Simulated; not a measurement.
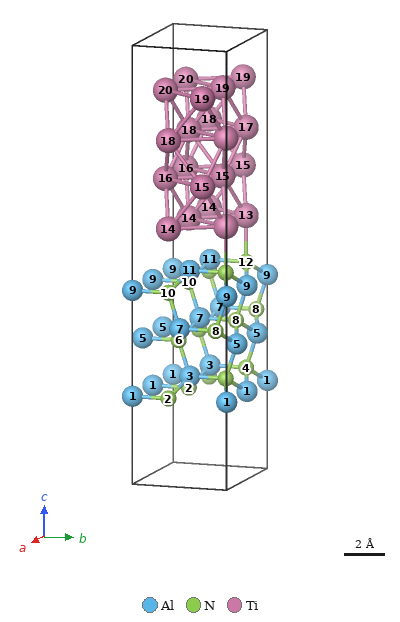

Fig. 1: The starting structure (ball-and-stick view of the 2 × 1 repeat of the cell, with the vacuum cut short, seen slightly off an axis; atoms are numbered from 1 in the order of the input).

# Geometry relaxation, with input and output: Ti4Al3N3 (part 1 of 3)

- system: Ti4Al3N3 (interface cell, 20 atoms in the cell)
- method: DFT PBE, scalar-relativistic, plane waves, PAW, no spin polarisation

The structure derives from an entry of the Crystallography Open Database. It belongs to a series of runs on one base structure; here: film shifted by (0, 0) in the plane. Figures and captions count atoms from 1; the log counts them from 0 in places.

### What the program printed
```
Engine: dft, x86_64-unknown-linux-gnu
Pseudopotentials: kind: paw
Pseudopotential: Al, paw, valence charge 3, recommended cutoff 420 eV (normal), Al.paw
Pseudopotential: N, paw, valence charge 5, recommended cutoff 420 eV (normal), N.paw
Pseudopotential: Ti, paw, valence charge 12, recommended cutoff 420 eV (normal), Ti.paw
Functional definition: PBE
  parameter kappa = 0.804
  parameter beta = 0.06672455060314922
  exchange = pbe_x(kappa = kappa, mu = beta*pi^2/3)
  correlation = pbe_c(beta = beta)
Crystal: 20 atoms, lattice volume = 478.699 Å³
Basis set: ecut = 420 eV, 9371 PW (Γ), exchange–correlation on 48×72×432 points (8 copies of the dense FFT grid, shifted against one another)
Bands: 92, of which v1, the nominal top of the filled ones, is band 72 counted from 1 (71 counted from 0)
Symmetry: 2 space group operations
Space group: Pm (ITA 6), of the structure as read, at distance tolerance 7.8e-5 Å
k-points: 24 of 77 (time reversal used)
Non-local potential: Al, projectors of the file, l = 0: 2, l = 1: 2, l = 2: 1
Non-local potential: N, projectors of the file, l = 0: 2, l = 1: 2, l = 2: 1
Non-local potential: Ti, projectors of the file, l = 0: 3, l = 1: 2, l = 2: 3, l = 3: 1
PAW form: soft (Blöchl's): semilocal exchange-correlation on the pseudo side does not see the compensation charge
PAW one-centre angular grid: Al, 110 points (default); XC on 64 Gauss nodes
PAW one-centre angular grid: N, 110 points (default); XC on 64 Gauss nodes
PAW one-centre angular grid: Ti, 590 points (default); XC on 64 Gauss nodes
Initial density: superposition of atomic densities (neutral atoms: chi_scale 0, normalization atom), corrected by the library's trained network
Initial wavefunctions: pseudopotential atomic-orbital guess
Functional: x = pbe(κ = 0.804, μ = 0.2195149727645171), c = pbe(β = 0.06672455060314922)
SCF iter   1: F=—  HF=-25536.462925 eV  |F-HF|=—  |Δ(HF+E_count)|=         —  Δρ=1.01e-2  dr2=1.13e1  ethr=1.77e-3  p=0.031 e·Å  D=1.19e-2 V/Å  ΔV_dip=-0.36 eV  dr2_dipole=4.85e0  V_vac-E_F(+/−)=3.90/4.26 eV  ⟨swp⟩=8.9  Hψ=10563  notcnv=0
efield: sawtooth ramp at fractional position 0.9800 (placed from the atoms, in the widest stretch of the axis that holds none; the zero of the levels goes with the place), width 0.0400; the density the first Hamiltonian is built on has a dipole p = 0.031 e·Å; the dipole correction subtracts the counter field D = 1.19e-2 V/Å, which shifts the + side's vacuum level by -0.36 eV against the − side's; the planar-averaged density in the ramp window peaks in size at 1.5e-4 e/Å³
preconditioner: auto → LDOS  [metal: Δε(μ)=0.030 eV  Ē_g=5.592 eV  σ=0.100 eV  W_gap=0.17  n_scr=72 (ndim 8)  ℏωp=15.2 eV  f_vac=0.376  D(μ)=13.91/eV (n_scr^D=82)  β→1.0]
SCF iter   2: F=—  HF=-25536.362729 eV  |F-HF|=—  |Δ(HF+E_count)|=   1.00e-1  Δρ=5.63e-3  dr2=1.38e0  ethr=1.77e-3  p=-0.051 e·Å  D=-1.94e-2 V/Å  ΔV_dip=0.59 eV  dr2_dipole=4.72e-1  V_vac-E_F(+/−)=4.35/3.76 eV  ⟨swp⟩=1.9  Hψ=2626  notcnv=0  defer=30
SCF iter   3: F=—  HF=-25536.350826 eV  |F-HF|=—  |Δ(HF+E_count)|=   1.19e-2  Δρ=3.27e-3  dr2=1.01e-1  ethr=9.61e-4  p=-0.033 e·Å  D=-1.24e-2 V/Å  ΔV_dip=0.38 eV  dr2_dipole=1.66e-2  V_vac-E_F(+/−)=4.30/3.92 eV  ⟨swp⟩=2.5  Hψ=2964  notcnv=0  defer=148
SCF iter   4: F=—  HF=-25536.337696 eV  |F-HF|=—  |Δ(HF+E_count)|=   1.31e-2  Δρ=1.19e-3  dr2=1.81e-2  ethr=7.04e-5  p=-0.034 e·Å  D=-1.29e-2 V/Å  ΔV_dip=0.39 eV  dr2_dipole=5.78e-3  V_vac-E_F(+/−)=4.31/3.92 eV  ⟨swp⟩=2.0  Hψ=3521  notcnv=0  defer=25
SCF iter   5: F=—  HF=-25536.335921 eV  |F-HF|=—  |Δ(HF+E_count)|=   1.77e-3  Δρ=3.09e-4  dr2=8.53e-4  ethr=1.26e-5  p=-0.038 e·Å  D=-1.44e-2 V/Å  ΔV_dip=0.44 eV  dr2_dipole=1.20e-8  V_vac-E_F(+/−)=4.34/3.90 eV  ⟨swp⟩=2.1  Hψ=2744  notcnv=0  defer=25
SCF iter   6: F=—  HF=-25536.336070 eV  |F-HF|=—  |Δ(HF+E_count)|=   1.49e-4  Δρ=1.82e-4  dr2=5.24e-4  ethr=5.92e-7  p=-0.041 e·Å  D=-1.55e-2 V/Å  ΔV_dip=0.47 eV  dr2_dipole=6.27e-5  V_vac-E_F(+/−)=4.35/3.88 eV  ⟨swp⟩=2.6  Hψ=3016  notcnv=0  defer=25
SCF iter   7: F=—  HF=-25536.336099 eV  |F-HF|=—  |Δ(HF+E_count)|=   2.91e-5  Δρ=7.89e-5  dr2=6.58e-5  ethr=3.64e-7  p=-0.041 e·Å  D=-1.55e-2 V/Å  ΔV_dip=0.47 eV  dr2_dipole=1.76e-8  V_vac-E_F(+/−)=4.36/3.89 eV  ⟨swp⟩=2.0  Hψ=2743  notcnv=0  defer=25
SCF iter   8: F=-25536.336130 eV  HF=-25536.336130 eV  |F-HF|=8.62e-7  |Δ(HF+E_count)|=   3.09e-5  Δρ=3.62e-5  dr2=1.21e-5  ethr=1.56e-8  p=-0.042 e·Å  D=-1.59e-2 V/Å  ΔV_dip=0.48 eV  dr2_dipole=1.12e-6  V_vac-E_F(+/−)=4.37/3.88 eV  ⟨swp⟩=22.8  Hψ=23259  notcnv=0
SCF 1 converged in 8 iterations: F = -25536.336130 eV  dr2 = 1.21e-5
  greatest PAW one-centre occupation: 0.999 electrons in one spin orbital (limit 2), on the Ti atom at site 14 (counted from 0), in its partial waves of l = 0
relax step   1: F+E_penalty+E_count = -25536.33613046 eV  Δ(F+E_penalty+E_count) = +0.000e0 eV  max|allowed force component| = 2.169e0 eV/Å  Δτ_max = 0.0000 Å  (8 SCF iters, dr2 threshold 2.25e-5 eV, accepted)
Initial density: handed on by an earlier stage of this run
Initial wavefunctions: those handed on with the density
iter 1 solved again at ethr=1.23e-3 eV; its pass at ethr=3.10e-3 eV (dr2=1.78e0 eV) is discarded
SCF iter   1: F=—  HF=-25537.423860 eV  |F-HF|=—  |Δ(HF+E_count)|=         —  Δρ=1.13e-2  dr2=1.78e0  ethr=1.23e-3  p=-0.042 e·Å  D=-1.59e-2 V/Å  ΔV_dip=0.48 eV  dr2_dipole=3.15e-3  V_vac-E_F(+/−)=4.42/3.94 eV  ⟨swp⟩=1.0  Hψ=7953  notcnv=0  defer=55
efield: sawtooth ramp at fractional position 0.9800 (handed on by an earlier solve), width 0.0400; the density the first Hamiltonian is built on has a dipole p = -0.042 e·Å; the dipole correction subtracts the counter field D = -1.59e-2 V/Å, which shifts the + side's vacuum level by +0.48 eV against the − side's; the planar-averaged density in the ramp window peaks in size at 8.2e-6 e/Å³
preconditioner: auto → LDOS  [metal: Δε(μ)=0.028 eV  Ē_g=5.898 eV  σ=0.100 eV  W_gap=0.16  n_scr=72 (ndim 8)  ℏωp=15.2 eV  f_vac=0.381  D(μ)=13.12/eV (n_scr^D=72)  β→1.0]
SCF iter   2: F=—  HF=-25537.397814 eV  |F-HF|=—  |Δ(HF+E_count)|=   2.60e-2  Δρ=9.77e-3  dr2=9.29e-1  ethr=1.23e-3  p=-0.064 e·Å  D=-2.42e-2 V/Å  ΔV_dip=0.74 eV  dr2_dipole=5.16e-2  V_vac-E_F(+/−)=4.28/3.54 eV  ⟨swp⟩=2.9  Hψ=3690  notcnv=0  defer=103
SCF iter   3: F=—  HF=-25537.297147 eV  |F-HF|=—  |Δ(HF+E_count)|=   1.01e-1  Δρ=4.35e-3  dr2=1.65e-1  ethr=6.45e-4  p=-0.044 e·Å  D=-1.68e-2 V/Å  ΔV_dip=0.51 eV  dr2_dipole=2.10e-2  V_vac-E_F(+/−)=4.32/3.81 eV  ⟨swp⟩=2.2  Hψ=3543  notcnv=0  defer=212
SCF iter   4: F=—  HF=-25537.279105 eV  |F-HF|=—  |Δ(HF+E_count)|=   1.80e-2  Δρ=1.76e-3  dr2=5.62e-2  ethr=1.14e-4  p=-0.032 e·Å  D=-1.19e-2 V/Å  ΔV_dip=0.36 eV  dr2_dipole=3.44e-3  V_vac-E_F(+/−)=4.33/3.97 eV  ⟨swp⟩=2.4  Hψ=3022  notcnv=0  defer=211
SCF iter   5: F=—  HF=-25537.278592 eV  |F-HF|=—  |Δ(HF+E_count)|=   5.13e-4  Δρ=8.27e-4  dr2=1.46e-2  ethr=3.90e-5  p=-0.060 e·Å  D=-2.27e-2 V/Å  ΔV_dip=0.69 eV  dr2_dipole=8.43e-3  V_vac-E_F(+/−)=4.33/3.63 eV  ⟨swp⟩=2.1  Hψ=3069  notcnv=0  defer=209
SCF iter   6: F=—  HF=-25537.277195 eV  |F-HF|=—  |Δ(HF+E_count)|=   1.40e-3  Δρ=3.56e-4  dr2=3.75e-3  ethr=1.01e-5  p=-0.042 e·Å  D=-1.60e-2 V/Å  ΔV_dip=0.49 eV  dr2_dipole=5.85e-4  V_vac-E_F(+/−)=4.32/3.84 eV  ⟨swp⟩=2.1  Hψ=2949  notcnv=0  defer=207
SCF iter   7: F=—  HF=-25537.277263 eV  |F-HF|=—  |Δ(HF+E_count)|=   6.80e-5  Δρ=1.83e-4  dr2=3.16e-4  ethr=2.61e-6  p=-0.046 e·Å  D=-1.73e-2 V/Å  ΔV_dip=0.53 eV  dr2_dipole=1.34e-4  V_vac-E_F(+/−)=4.32/3.79 eV  ⟨swp⟩=2.0  Hψ=2551  notcnv=0  defer=207
SCF iter   8: F=-25537.277261 eV  HF=-25537.277278 eV  |F-HF|=1.69e-5  |Δ(HF+E_count)|=   1.51e-5  Δρ=9.56e-5  dr2=5.01e-5  ethr=6.94e-8  p=-0.044 e·Å  D=-1.67e-2 V/Å  ΔV_dip=0.51 eV  dr2_dipole=7.58e-7  V_vac-E_F(+/−)=4.32/3.81 eV  ⟨swp⟩=23.2  Hψ=22736  notcnv=0
SCF 2 converged in 8 iterations: F = -25537.277261 eV  dr2 = 5.01e-5
  greatest PAW one-centre occupation: 0.999 electrons in one spin orbital (limit 2), on the Ti atom at site 16 (counted from 0), in its partial waves of l = 0
relax step   2: F+E_penalty+E_count = -25537.27726125 eV  Δ(F+E_penalty+E_count) = -9.411e-1 eV  max|allowed force component| = 1.464e0 eV/Å  Δτ_max = 0.1949 Å  (8 SCF iters, dr2 threshold 1.00e-4 eV, accepted)
[... from here on the SCF iterations and repeated set-up lines of each step are left out, up to the last step ...]
SCF 3 converged in 8 iterations: F = -25537.639047 eV  dr2 = 2.07e-5
relax step   3: F+E_penalty+E_count = -25537.63904681 eV  Δ(F+E_penalty+E_count) = -3.618e-1 eV  max|allowed force component| = 1.085e0 eV/Å  Δτ_max = 0.1949 Å  (8 SCF iters, dr2 threshold 1.00e-4 eV, accepted)
SCF 4 converged in 8 iterations: F = -25537.742156 eV  dr2 = 2.01e-5
relax step   4: F+E_penalty+E_count = -25537.74215641 eV  Δ(F+E_penalty+E_count) = -1.031e-1 eV  max|allowed force component| = 1.754e-1 eV/Å  Δτ_max = 0.1091 Å  (8 SCF iters, dr2 threshold 1.00e-4 eV, accepted)
SCF 5 converged in 9 iterations: F = -25537.758445 eV  dr2 = 4.98e-7
relax step   5: F+E_penalty+E_count = -25537.75844524 eV  Δ(F+E_penalty+E_count) = -1.629e-2 eV  max|allowed force component| = 9.586e-2 eV/Å  Δτ_max = 0.0582 Å  (9 SCF iters, dr2 threshold 1.92e-6 eV, accepted)
SCF 6 converged in 14 iterations: F = -25537.736116 eV  dr2 = 2.44e-9
relax step   6: F+E_penalty+E_count = -25537.73611600 eV  Δ(F+E_penalty+E_count) = +2.233e-2 eV  max|allowed force component| = 5.013e-1 eV/Å  Δτ_max = 0.1015 Å  (14 SCF iters, rejected (line search))
SCF 7 converged in 11 iterations: F = -25537.763373 eV  dr2 = 4.41e-8
relax step   7: F+E_penalty+E_count = -25537.76337319 eV  Δ(F+E_penalty+E_count) = -4.928e-3 eV  max|allowed force component| = 2.792e-2 eV/Å  Δτ_max = 0.0507 Å  (11 SCF iters, accepted)
SCF 8 converged in 10 iterations: F = -25537.764380 eV  dr2 = 5.15e-8
relax step   8: F+E_penalty+E_count = -25537.76438048 eV  Δ(F+E_penalty+E_count) = -1.007e-3 eV  max|allowed force component| = 3.095e-2 eV/Å  Δτ_max = 0.0408 Å  (10 SCF iters, accepted)
SCF iter   1: F=—  HF=-25537.764320 eV  |F-HF|=—  |Δ(HF+E_count)|=         —  Δρ=7.14e-4  dr2=5.81e-3  ethr=1.90e-4  p=-0.030 e·Å  D=-1.13e-2 V/Å  ΔV_dip=0.34 eV  dr2_dipole=4.26e-4  V_vac-E_F(+/−)=4.29/3.94 eV  ⟨swp⟩=2.0  Hψ=3264  notcnv=0  defer=141
efield: sawtooth ramp at fractional position 0.9800 (handed on by an earlier solve), width 0.0400; the density the first Hamiltonian is built on has a dipole p = -0.030 e·Å; the dipole correction subtracts the counter field D = -1.13e-2 V/Å, which shifts the + side's vacuum level by +0.34 eV against the − side's; the planar-averaged density in the ramp window peaks in size at 1.8e-6 e/Å³
preconditioner: auto → LDOS  [metal: Δε(μ)=0.007 eV  Ē_g=6.189 eV  σ=0.100 eV  W_gap=0.04  n_scr=72 (ndim 8)  ℏωp=15.2 eV  f_vac=0.386  D(μ)=12.36/eV (n_scr^D=68)  β→1.0]
SCF iter   2: F=—  HF=-25537.764107 eV  |F-HF|=—  |Δ(HF+E_count)|=   2.13e-4  Δρ=4.11e-4  dr2=1.46e-3  ethr=4.04e-6  p=-0.027 e·Å  D=-1.03e-2 V/Å  ΔV_dip=0.31 eV  dr2_dipole=3.31e-7  V_vac-E_F(+/−)=4.29/3.98 eV  ⟨swp⟩=2.0  Hψ=3273  notcnv=0  defer=143
SCF iter   3: F=—  HF=-25537.763953 eV  |F-HF|=—  |Δ(HF+E_count)|=   1.54e-4  Δρ=1.31e-4  dr2=3.53e-4  ethr=1.01e-6  p=-0.033 e·Å  D=-1.24e-2 V/Å  ΔV_dip=0.38 eV  dr2_dipole=1.78e-5  V_vac-E_F(+/−)=4.29/3.91 eV  ⟨swp⟩=2.0  Hψ=3045  notcnv=0  defer=143
SCF iter   4: F=—  HF=-25537.763892 eV  |F-HF|=—  |Δ(HF+E_count)|=   6.09e-5  Δρ=5.46e-5  dr2=5.18e-5  ethr=2.45e-7  p=-0.028 e·Å  D=-1.07e-2 V/Å  ΔV_dip=0.33 eV  dr2_dipole=1.57e-5  V_vac-E_F(+/−)=4.29/3.96 eV  ⟨swp⟩=2.4  Hψ=2812  notcnv=0  defer=143
SCF iter   5: F=—  HF=-25537.764629 eV  |F-HF|=—  |Δ(HF+E_count)|=   7.37e-4  Δρ=2.76e-5  dr2=4.85e-6  ethr=3.60e-8  p=-0.030 e·Å  D=-1.12e-2 V/Å  ΔV_dip=0.34 eV  dr2_dipole=7.82e-8  V_vac-E_F(+/−)=4.29/3.95 eV  ⟨swp⟩=2.9  Hψ=2970  notcnv=0  defer=143
SCF iter   6: F=—  HF=-25537.764629 eV  |F-HF|=—  |Δ(HF+E_count)|=   1.26e-7  Δρ=1.23e-5  dr2=7.60e-7  ethr=3.37e-9  p=-0.030 e·Å  D=-1.12e-2 V/Å  ΔV_dip=0.34 eV  dr2_dipole=1.81e-8  V_vac-E_F(+/−)=4.29/3.95 eV  ⟨swp⟩=2.7  Hψ=2815  notcnv=0  defer=143
SCF iter   7: F=—  HF=-25537.764629 eV  |F-HF|=—  |Δ(HF+E_count)|=   4.06e-7  Δρ=6.56e-6  dr2=2.45e-7  ethr=5.28e-10  p=-0.030 e·Å  D=-1.12e-2 V/Å  ΔV_dip=0.34 eV  dr2_dipole=4.18e-9  V_vac-E_F(+/−)=4.29/3.95 eV  ⟨swp⟩=2.1  Hψ=2826  notcnv=0  defer=143
SCF iter   8: F=-25537.764629 eV  HF=-25537.764629 eV  |F-HF|=9.85e-9  |Δ(HF+E_count)|=   1.94e-7  Δρ=2.77e-6  dr2=5.56e-8  ethr=6.94e-11  p=-0.030 e·Å  D=-1.12e-2 V/Å  ΔV_dip=0.34 eV  dr2_dipole=8.84e-10  V_vac-E_F(+/−)=4.29/3.95 eV  ⟨swp⟩=16.9  Hψ=17072  notcnv=0
SCF 9 converged in 8 iterations: F = -25537.764629 eV  dr2 = 5.56e-8
relax step   9: F+E_penalty+E_count = -25537.76462927 eV  Δ(F+E_penalty+E_count) = -2.488e-4 eV  max|allowed force component| = 1.056e-2 eV/Å  Δτ_max = 0.0146 Å  (8 SCF iters, accepted)
```

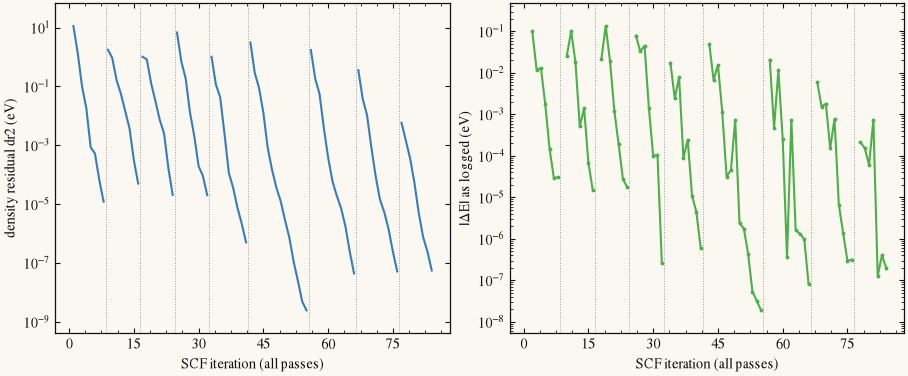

Fig. 2: Convergence of the self-consistent field: density residual dr2 and size of the energy change against the SCF iteration. The dotted lines part the SCF passes of the relaxation: geometry steps, rejected trials and re-solves on a re-selected basis. The 9 passes take 8 to 14 iterations each, 84 in all.

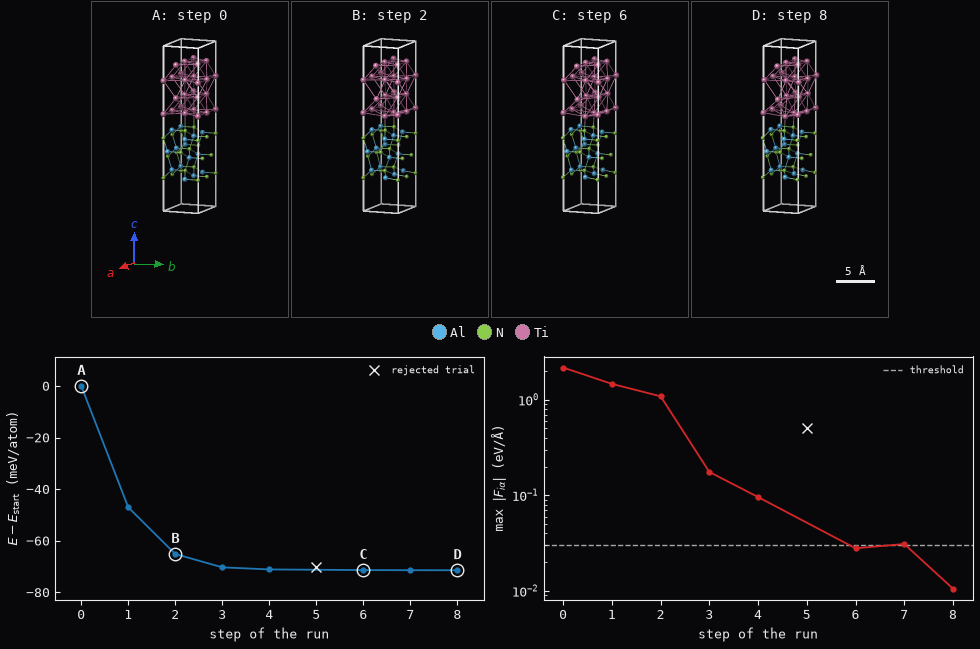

Fig. 3: Frames of the relaxation (ball-and-stick view of the 2 × 1 repeat of the cell, with the vacuum cut short (origin shifted), seen slightly off an axis) above the curves, on which the letters mark them (the first geometry is step 0 here and step 1 in the log).

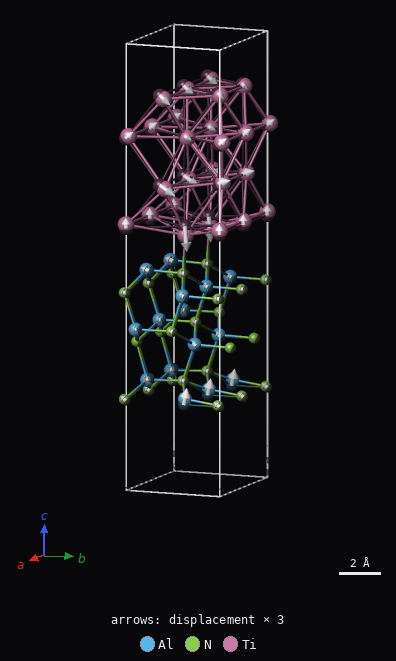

Fig. 4: Start (faint) and end (solid) with the displacements as white arrows, magnified 3 times (ball-and-stick view of the 2 × 1 repeat of the cell, with the vacuum cut short (origin shifted), seen slightly off an axis). The energy falls by 71.4 meV per atom in 8 geometry steps. Largest force component: 2.2 eV/Å at the start, 0.011 eV/Å at the end. The line search rejected the trial step at point 5 (counted from 0) and went back. The largest move is that of Ti13, 0.44 Å. Largest moves by element: Ti 0.44 Å, Al 0.29 Å, N 0.12 Å. The cell stays as it was. Among the contacts that change: Ti13–Ti16 2.896 → 3.405 Å, N12–Ti13 2.370 → 1.952 Å, Ti15–Ti18 2.896 → 3.204 Å, Ti13–Ti15 2.837 → 3.009 Å. Among the angles that change: Al1–N4–Al5 110.7° → 100.9°, N2–Al1–N4 108.2° → 116.6°, Al3–N2–Al3 110.7° → 116.5°. (Atoms are counted from 1 in the order of the input.)

The PBE relaxation behind this (20 atoms in its input) took 6.7 min of wall time on 4 threads of Intel Xeon Platinum 8259CL (Skylake/Cascade Lake), with a peak memory of 1.8 GiB. The command was `dft run input.yaml --threads 4 --pin off --max-ram 10240MiB --backend cpu --events-out ev --progress --plain --runs-dir out`. The host was shared, so the time is rough. The program was a development build.
